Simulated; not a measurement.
# Optical response of a layer of Te2Pt (model structure), part 2 of 2

Aim: how much light one layer of Te2Pt (model structure) absorbs, and at which energies. The cell was made here by substitution or stacking, whether or not such a phase is known.

DFT, PBE, plane-wave PAW, default files, scalar-relativistic, independent-particle optical response without local fields.

So far: The starting structure; Relaxation.

## Step 3: Ground state and bands

The self-consistent density comes first; it also tells whether there is a gap, which decides the occupations and the need for a Drude term.

This step: DFT, PBE, plane-wave PAW, default files, scalar-relativistic, ground state.

The cell differs from the one that the last finished run ended in (c 28.893 → 17.780 Å).

Input file input.yaml:

```yaml
crystal:
  lattice:
    - [4.0247622073, 2.9e-09, 0.0]
    - [-2.0123811062, 3.4855463143, 0.0]
    - [0.0, 0.0, 17.78]
  atoms:
    - { symbol: Pt, position: [0.3333333333, 0.6666666667, 0.5] }
    - { symbol: Te, position: [0.0, 0.0, 0.5781121162] }
    - { symbol: Te, position: [0.6666666667, 0.3333333333, 0.4218878838] }
kpoints:
  mp_grid: { grid: [8, 8, 1] }
  band_path:
    path:
      - [0.0, 0.0, 0.0]
      - [0.5, 0.0, 0.0]
      - [0.33333333, 0.33333333, 0.0]
      - [0.0, 0.0, 0.0]
    npoints: 20
scf:
  occupations: { method: fermi_dirac, width: 0.05 }
  n_extra_bands: 7
hamiltonian:
  xc: pbe
  pseudopotentials: { kind: paw }
output:
  forces: true
  stress: true
  populations: true
  write_bands: true
  write_density: true
  write_potential: true
  elf: true
  volumetric_format: npy
```

Run with:

```bash
$ dft run input.yaml --threads 4 --pin off --max-ram 8192MiB --backend cpu --events-out ev --progress --plain --runs-dir out
```

Numbers of over 12 decimals in the logs are rounded to 6 here.

Log:

```text
[...]
Crystal: 3 atoms, lattice volume = 249.427 Å³
Basis set: ecut = 420 eV, 4895 PW (Γ), exchange–correlation on 54×54×240 points (8 copies of the dense FFT grid, shifted against one another)
Bands: 32, of which v1, the nominal top of the filled ones, is band 25 counted from 1 (24 counted from 0)
Symmetry: 12 space group operations
[...]
k-points: 10 of 64
[...]
SCF iter   1: F=—  HF=-26484.020918 eV  |F-HF|=—  |Δ(HF+E_count)|=         —  Δρ=1.90e-3  dr2=9.10e-3  ethr=1.77e-3  ⟨swp⟩=8.8  Hψ=1591  notcnv=0  defer=3
[...]
SCF iter   7: F=-26484.020543 eV  HF=-26484.020543 eV  |F-HF|=2.42e-8  |Δ(HF+E_count)|=   1.93e-7  Δρ=2.17e-6  dr2=1.46e-8  ethr=2.00e-10  ⟨swp⟩=18.1  Hψ=2595  notcnv=0
SCF 1 converged in 7 iterations: F = -26484.020543 eV  dr2 = 1.46e-8
[...]
NSCF: frozen V_eff on 61 k-points
SCF converged after 7 iterations
Free energy (F): -26484.020543 eV
[...]
Internal energy: -26484.020491 eV  (E = F + TS)
E sigma→0 (E₀):  -26484.020517 eV
Entropy (-TS):   -0.000051 eV (-0.017 meV/atom)
Fermi energy:    0.895232 eV
[...]
--- Forces (eV/Å), atoms counted from 1 ---
  atom   1  Pt     0.00000000     0.00000000     0.00000000
  atom   2  Te    -0.00000000     0.00000000     0.00434051
  atom   3  Te     0.00000000    -0.00000000    -0.00434051
  max |Σ_I F_I| component: 1.73e-18 eV/Å
--- Stress (GPa, compression-positive) ---
       -0.018794      -0.000000      -0.000000
        0.000000      -0.018794      -0.000000
       -0.000000      -0.000000       0.007698
  P = ⅓ Tr σ = -0.0100 GPa (-0.100 kbar)
--- Band table (eV; the first three rows and the last of 10) ---
  k-point 0: bands = [... 21 lower, -1.3393, -0.0948, 0.5339, 0.5339, 2.8664, 2.8664, 4.3199, 4.6386, ... 3 higher]
  k-point 1: bands = [... 21 lower, -1.6465, 0.0257, 0.1772, 0.3801, 1.9205, 2.6621, 4.7226, 5.0487, ... 3 higher]
  k-point 2: bands = [... 21 lower, -2.1438, -0.7054, -0.1870, 0.1068, 1.3435, 2.5156, 4.4644, 5.3909, ... 3 higher]
  k-point 9: bands = [... 21 lower, -2.4608, -2.0043, -1.0974, -1.0047, 1.5151, 1.8642, 4.8909, 6.8330, ... 3 higher]
--- Löwdin populations: 3 sites ---
  site symbol       q [e]
     0     Pt     17.7199
     1     Te     16.0209
     2     Te     16.0209
  spilling = 0.004766 (of n_electrons = 50.000000)
```

Wall time 2.9 s (4 threads of Intel Xeon Platinum 8488C (Sapphire Rapids), shared host); peak memory 0.7 GiB.

Reading the cycles: dr2 is the Hartree energy of the density residual (eV), the measure of convergence; HF is the Harris–Foulkes estimate of the energy, which meets the free energy F at convergence.

Read-outs, printed or worked out from the files:

* free energy: -26484.0205 eV
* Fermi energy: 0.8952 eV
* gap by band count: 0.7986 eV
* electrons: 50
* symmetry operations: 12
* gap on the path: 0.7610 eV
* least direct gap on the path: 1.035 eV

There is a gap, 0.76 eV on the path, so no carriers' term is needed.

The electronic bands at the labelled points (eV, zero at the Fermi level; v1 is the highest filled band, c1 the lowest empty one):

```
point     v4     v3     v2     v1    c1    c2    c3    c4
    Γ  -2.23  -0.99  -0.36  -0.36  1.97  1.97  3.42  3.74
    M  -3.21  -2.90  -2.40  -1.96  1.32  1.71  2.81  4.67
    K  -3.40  -2.79  -2.00  -2.00  0.73  0.73  4.06  6.23
    Γ  -2.23  -0.99  -0.36  -0.36  1.97  1.97  3.42  3.74
```

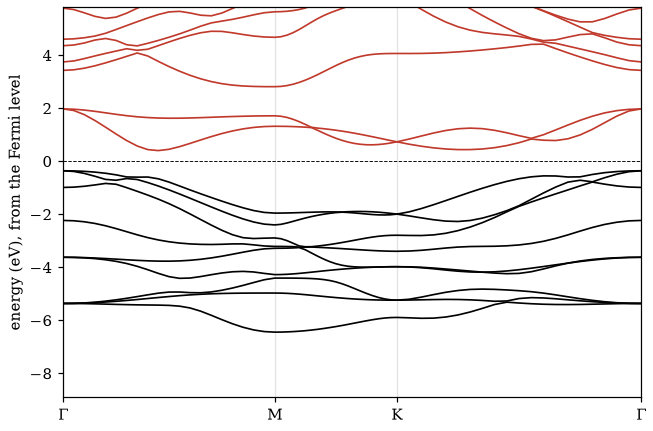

Electronic bands along the path; lines of filled and empty bands in two colours.

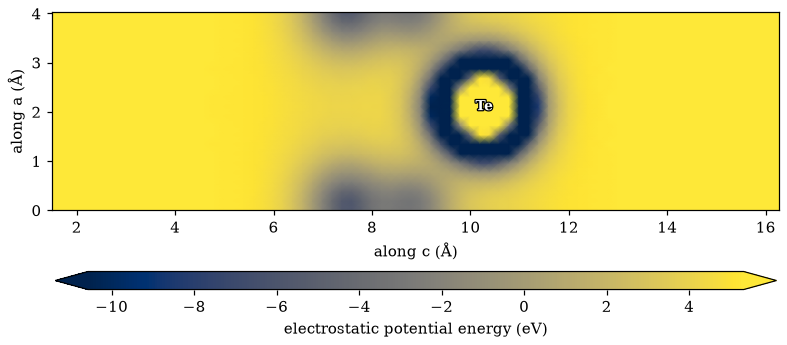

Electrostatic potential energy in the ca plane at fractional y = 0.000, with atoms of Te within 0.2 Å of it. With pseudopotentials it is smooth inside the atoms' cores, unlike the true potential. The map starts off the cell's origin, so that atoms lie inside it. The far vacuum is left out of the map.

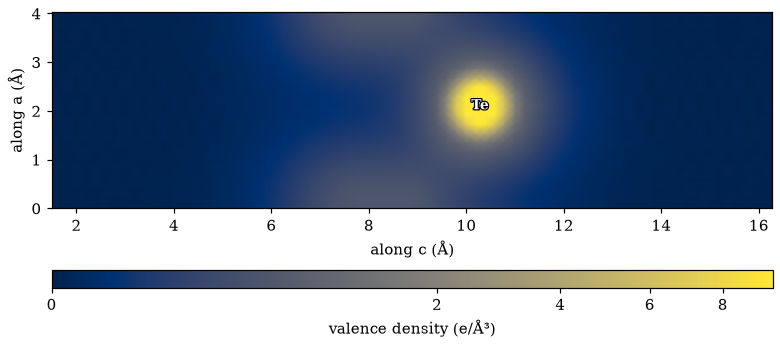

Valence density in the ca plane at fractional y = 0.000, with atoms of Te within 0.2 Å of it. It is the smooth field of the valence electrons, not physical close to the nuclei. The map starts off the cell's origin, so that atoms lie inside it. The colour scale is stretched toward low values. The far vacuum is left out of the map.

## Step 4: Spectrum

The spectrum is a sum over vertical transitions between filled and empty bands at the fixed density, so many empty bands are needed.

This step: DFT, PBE, plane-wave PAW, default files, scalar-relativistic, independent-particle optical response without local fields.

input.yaml, the sections that differ from step 3:

```yaml
kpoints:
  mp_grid: { grid: [8, 8, 1] }
scf:
  occupations: { method: fixed }
output:
  optics:
    e_range: [0, 20]
    de: 0.05
    sigma: 0.15
    nscf_kmesh: { grid: [15, 15, 1] }
    bands: { spectra_wanted_up_to: 20 }
# crystal, hamiltonian: as in step 3
```

Log:

```text
[...]
Crystal: 3 atoms, lattice volume = 249.427 Å³
Basis set: ecut = 420 eV, 4895 PW (Γ)
Bands: 30, of which v1, the nominal top of the filled ones, is band 25 counted from 1 (24 counted from 0)
Symmetry: 12 space group operations
[...]
k-points: 10 of 64
[...]
SCF iter   1: F=—  HF=-26484.021427 eV  |F-HF|=—  |Δ(HF+E_count)|=         —  Δρ=1.90e-3  dr2=8.94e-3  ethr=1.77e-3  ⟨swp⟩=5.6  Hψ=1132  notcnv=0  defer=29
[...]
SCF iter  10: F=-26484.020554 eV  HF=-26484.020554 eV  |F-HF|=0.00e0  |Δ(HF+E_count)|=  2.18e-11  Δρ=1.86e-8  dr2=6.51e-13  ethr=1.00e-12  ⟨swp⟩=12.2  Hψ=1277  notcnv=0
SCF 1 converged in 10 iterations: F = -26484.020554 eV  dr2 = 6.51e-13
[...]
output.optics: what the bands over the 110 summed would add to eps1, eps2 and the energy-loss function is held between a lower and an upper bound (7 Lanczos steps). eps1, eps2 and their loss function (loss_summed_bands) are given on every row as the summed bands alone make them. Along an axis, on a row where the two bounds hold the loss function to about 1 % of the greater of itself and 0.5 % of |1/eps|, its cell (loss_completed) is given, with the completed eps1 and eps2 that it is formed of (a cell that is left empty reads nan in the table and null in the record). The two bounds hold it so along every axis on all 401 rows up to 20.000 eV. [rest of the remark cut]
SCF converged after 10 iterations
Free energy (F): -26484.020554 eV
[...]
Internal energy: -26484.020554 eV  (E = F + TS)
E sigma→0 (E₀):  -26484.020554 eV
Fermi energy:    0.533869 eV
[...]
--- Band table (eV; the first three rows and the last of 10) ---
  k-point 0: bands = [... 21 lower, -1.3393, -0.0948, 0.5339, 0.5339, 2.8664, 2.8664, 4.3202, 4.6390, ... 1 higher]
  k-point 1: bands = [... 21 lower, -1.6465, 0.0257, 0.1772, 0.3801, 1.9205, 2.6621, 4.7229, 5.0498, ... 1 higher]
  k-point 2: bands = [... 21 lower, -2.1438, -0.7055, -0.1870, 0.1067, 1.3435, 2.5156, 4.4645, 5.3911, ... 1 higher]
  k-point 9: bands = [... 21 lower, -2.4608, -2.0043, -1.0975, -1.0048, 1.5151, 1.8641, 4.8909, 6.8331, ... 1 higher]
```

Run time: 24 s. Hardware: 4 threads; peak memory 1.4 GiB; 93 s of CPU time.

This step gave:

| Property | Result |
| --- | --- |
| static polarisability along x | 12.71 Å |
| onset (0.5 % absorbance, or the direct gap if higher) | 1.035 eV |
| strongest absorbance peak | 5.192 eV |
| peak absorbance | 19.39 % |
| least direct gap on the mesh | 1.035 eV |
| bands summed | 110 |
| spectra valid up to | 27.47 eV |
| program's estimate of the k-sum error in Im epsilon | 0.11 % |
| electrons in the f-sum | 33.34 |

The absorbance of the free sheet, E ∥ x or y has structure finer than the step of the table below, so its rows give means over 1 eV, whole bins alone (the curve runs from 0 to 20 eV). Peaks (eV: height): 1.4: 17.3, 2.4: 13.0, 3.4: 11.4, 5.2: 19.4, 10.0: 11.1.

Table of absorbance of the free sheet, E ∥ x or y by photon energy; means over each step:

```
photon energy (eV)  absorbance of the free sheet, E ∥ x or y (%)
                 1                                          6.88
                 2                                          12.4
                 3                                          10.1
                 4                                          6.25
                 5                                          16.1
                 6                                          11.1
                 7                                          5.61
                 8                                          5.79
                 9                                          8.10
                10                                          9.92
                11                                          8.06
                12                                          6.81
                13                                          6.03
                14                                          4.27
                15                                          4.07
                16                                          3.54
                17                                          3.01
                18                                          2.52
                19                                          2.93
```

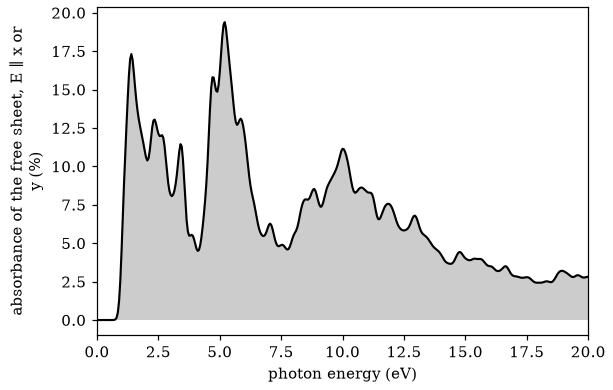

Absorbance of the free sheet, E ∥ x or y, plotted against photon energy.

The Im polarisability per area, E ∥ x or y has structure finer than the step of the table below, so its rows give means over 1 eV, whole bins alone (the curve runs from 0 to 20 eV). Peaks (eV: height): 1.4: 24.1, 5.2: 7.37.

The Im polarisability per area, E ∥ x or y by photon energy; means over each step:

```
photon energy (eV)  Im polarisability per area, E ∥ x or y (Å)
                 1                                        10.0
                 2                                        11.5
                 3                                        6.04
                 4                                        2.65
                 5                                        6.12
                 6                                        3.36
                 7                                        1.34
                 8                                        1.21
                 9                                        1.54
                10                                        1.74
                11                                        1.26
                12                                       0.962
                13                                       0.779
                14                                       0.504
                15                                       0.445
                16                                       0.362
                17                                       0.287
                18                                       0.226
                19                                       0.250
```

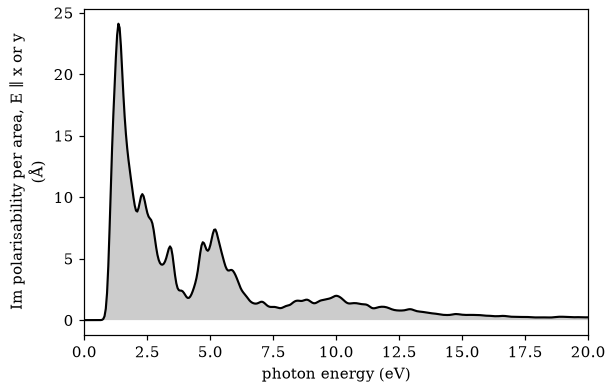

Im polarisability per area, E ∥ x or y, plotted against photon energy.

Re polarisability per area, E ∥ x or y against photon energy:

```
photon energy (eV)  Re polarisability per area, E ∥ x or y (Å)
                 0                                        12.7
                 2                                       0.125
                 4                                      0.0641
                 6                                       -2.92
                 8                                      -0.411
                10                                      -0.712
                12                                      -0.999
                14                                      -0.843
                16                                      -0.607
                18                                      -0.429
                20                                      -0.342
```

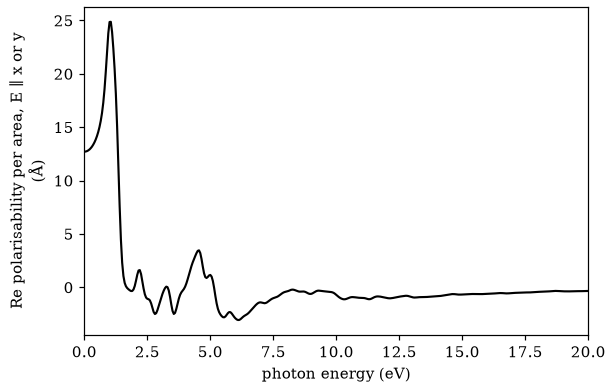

Re polarisability per area, E ∥ x or y, plotted against photon energy.

## Step 5: Static response with local fields

Perturbation theory gives the static response with local fields and the functional's kernel, and it needs no empty bands.

This step: DFT, PBE, plane-wave PAW, default files, scalar-relativistic, static field response by perturbation theory with local fields.

input.yaml, the sections that differ from step 4:

```yaml
crystal:
  lattice:
    - [4.0247622073, 2.9e-09, 0.0]
    - [-2.0123811062, 3.4855463143, 0.0]
    - [0.0, 0.0, 17.78]
  atoms:
    - { symbol: Pt, position: [0.3333333333, 0.6666666667, 0.5] }
    - { symbol: Te, position: [0.0, 0.0, 0.5781121162] }
    - { symbol: Te, position: [0.6666666667, 0.3333333333, 0.4218878838] }
  periodic: [true, true, false]
dielectric: {}
# kpoints, scf, hamiltonian: as in step 4
# output: removed
```

Log:

```text
[...]
Warning: crystal.symmetry: narrowed to the stabiliser of the run's FFT grids — unitary ops 12 → 6. A dielectric: run reduces its k-points by its symmetry operations and, unless it solves one direction alone, fills in the field directions that it does not solve by them, which is exact only for operations that map its FFT grids onto themselves: under any other, a row that it fills in would bear another direction's share of the grids' error, or an atom's Born charges a like atom's. Excluded: 6 operations. The run can therefore solve more perturbations, solve them on more k-points, or both, and cost more. [rest of the remark cut]
[...]
Crystal: 3 atoms, lattice volume = 411.811 Å³
Basis set: ecut = 420 eV, 8103 PW (Γ), exchange–correlation on 54×54×400 points (8 copies of the dense FFT grid, shifted against one another)
Bands: 30, of which v1, the nominal top of the filled ones, is band 25 counted from 1 (24 counted from 0)
Symmetry: 12 space group operations
k-points: 21 of 64 (irreducible under 2 space group operations, time reversal used)
[...]
SCF iter   1: F=—  HF=-26484.023334 eV  |F-HF|=—  |Δ(HF+E_count)|=         —  Δρ=1.43e-3  dr2=8.11e-3  ethr=1.77e-3  ⟨swp⟩=7.6  Hψ=3060  notcnv=0  defer=62
[...]
SCF iter   9: F=-26484.020533 eV  HF=-26484.020533 eV  |F-HF|=3.46e-10  |Δ(HF+E_count)|=   1.03e-9  Δρ=5.96e-8  dr2=9.98e-12  ethr=1.00e-12  ⟨swp⟩=20.8  Hψ=4037  notcnv=0
SCF 1 converged in 9 iterations: F = -26484.020533 eV  dr2 = 9.98e-12
[...]
DFPT response loops at Γ: preconditioner auto → none (the input reference at scf.mixing.eps_inf says where Resta's filter doesn't serve); β = 0.50; Broyden in place of MSR1
── the response to a field inside a basis, on 14×14×1 k-points: an SCF that follows is theirs, and a resumed run solves both again ──
Bands: 26, of which v1, the nominal top of the filled ones, is band 25 counted from 1 (24 counted from 0)
k-points: 56 of 196 (irreducible under 2 space group operations, time reversal used)
[...]
Eigensolver: Dense (56 Hₖ)
SCF iter   1: F=—  HF=-26484.002735 eV  |F-HF|=—  |Δ(HF+E_count)|=         —  Δρ=9.96e-5  dr2=2.46e-5  ethr=1.00e-1
[...]
SCF iter   4: F=-26484.002734 eV  HF=-26484.002734 eV  |F-HF|=1.45e-7  |Δ(HF+E_count)|=   2.90e-7  Δρ=3.53e-6  dr2=8.30e-8  ethr=8.14e-9
SCF 1 converged in 4 iterations: F = -26484.002734 eV  dr2 = 8.30e-8
[...]
SCF converged after 9 iterations
Free energy (F): -26484.020533 eV
[...]
Internal energy: -26484.020533 eV  (E = F + TS)
E sigma→0 (E₀):  -26484.020533 eV
Fermi energy:    -4.775509 eV
[...]
--- Band table (eV; the first three rows and the last of 21) ---
  k-point 0: bands = [... 21 lower, -6.6487, -5.4042, -4.7755, -4.7755, -2.4430, -2.4430, -0.9711 (-0.9716°), -0.6878, ... 1 higher]
  k-point 1: bands = [... 21 lower, -6.9559, -5.2837, -5.1322, -4.9293, -3.3889, -2.6473, -0.5537 (-0.5550°), -0.3169, ... 1 higher]
  k-point 2: bands = [... 21 lower, -7.4532, -6.0149, -5.4964, -5.2026, -3.9659, -2.7938, -0.8450 (-0.8450°), 0.1062, ... 1 higher]
  k-point 20: bands = [... 21 lower, -7.6530, -7.0333, -6.6882, -5.7411, -3.9769, -3.1912, -0.2926, 0.6516, ... 1 higher]
  ° read free of the cell's end (the report's vacuum.weakly_bound_levels)
--- Dielectric response (ions clamped): 3 representative field directions + reference, inside a basis on a mesh of 196 k-points (Σ response iterations 15) ---
  ε∞ (high-frequency dielectric tensor):
        6.041976     0.000000     0.000000
        0.000000     6.041976     0.000000
        0.000000     0.000000     1.188141
  α∞ (the layer's polarisability for a field applied outside it; Å, Gaussian; ε∞ is over the cell's 29.355 Å):
       11.778174     0.000000     0.000000
        0.000000    11.778174     0.000000
        0.000000     0.000000     0.439501
  Born effective charges Z* (e; rows j = field, columns β = displacement):
    site 0:
         1.48898    0.00000   -0.00000
         0.00000    1.48898   -0.00000
         0.00000    0.00000   -0.05281
    site 1:
        -0.74449   -0.00000    0.00000
        -0.00000   -0.74449    0.00000
        -0.00000   -0.00000    0.02640
    site 2:
        -0.74449   -0.00000    0.00000
        -0.00000   -0.74449    0.00000
        -0.00000   -0.00000    0.02640
  Z* charge neutrality: 2.793e-3 e pre-enforcement
  solved inside a basis spanned on kpoints, on 14×14×1 k-points, its susceptibility summed on 16×16×2: ε∞ is read to err by 2.3e-2, Z* by 2.1e-2 e (field_mesh: kpoints solves on kpoints); Z* is corrected for what the basis lacks
```

Elapsed: 53 s, on 4 threads; peak memory 1.8 GiB.

This step gave:

| Property | Result |
| --- | --- |
| static polarisability along x | 11.78 Å |

Polarisability per area with local fields (Å):

```
11.78  0.00  0.00
 0.00 11.78  0.00
 0.00  0.00  0.44
```

Diagonal elements. Born, by row:

```
atom  Z*xx (e)  Z*yy (e)  Z*zz (e)
 Pt1     1.489     1.489    -0.053
 Te2    -0.744    -0.744     0.026
 Te3    -0.744    -0.744     0.026
```

The principal values of the polarisability per area with local fields are 0.44, 11.78 and 11.78 Å.

## Step 6: What came out

```json
{
  "gap on the path": "0.761 eV",
  "least direct gap on the path": "1.03 eV",
  "static polarisability along x": "12.7 Å",
  "onset (0.5 % absorbance, or the direct gap if higher)": "1.03 eV",
  "strongest absorbance peak": "5.19 eV",
  "peak absorbance": "19.4 %",
  "static polarisability along x (static response with local fields)": "11.8 Å"
}
```

**Reading.** At this level (PBE, independent particles) the Te2Pt sheet has a static in-plane polarisability of 12.71 Å (11.78 Å with local fields) and absorbs 12.5 % of green light at normal incidence. The gap is indirect (0.76 eV), so absorption without phonons can begin only at the direct gap of 1.03 eV. Lines 0.15 eV wide carry a tail of absorption under the direct gap, past the threshold already at 0.85 eV. In the base run the highest peak of the absorbance is 19.4 % of normally incident light, at 5.19 eV (E ∥ x, up to 20 eV). With local fields and the functional's kernel the static response is 11.8 against 12.7 for independent particles (-7 %). In the base spectrum excitons and phonon-assisted transitions are missing, and so are local fields; PBE gaps are as a rule too small, which pulls the onset down and the polarisability up. In the base run ε includes the program's bounded estimate of what the bands above those summed add. Spin-orbit coupling is left out although heavy atoms are present. In the base run the cell is 17.8 Å high, and the in-plane polarisability is (ε − 1) times that height over 4π; a run in another cell uses its own height. Besides steps told in other documents, this task had 1 step that the program refused or didn't finish; those not told in a step above aren't shown.

[Logs are printed without paths, hosts, clocks, repeated set-up lines and the standing remarks that a program may print on its own settings, such as how far it seeks lower states.]

[Hosts, paths, dates, database ids (printed as entryN), source tags and the programs' standing remarks are cut or masked in the printed files.]
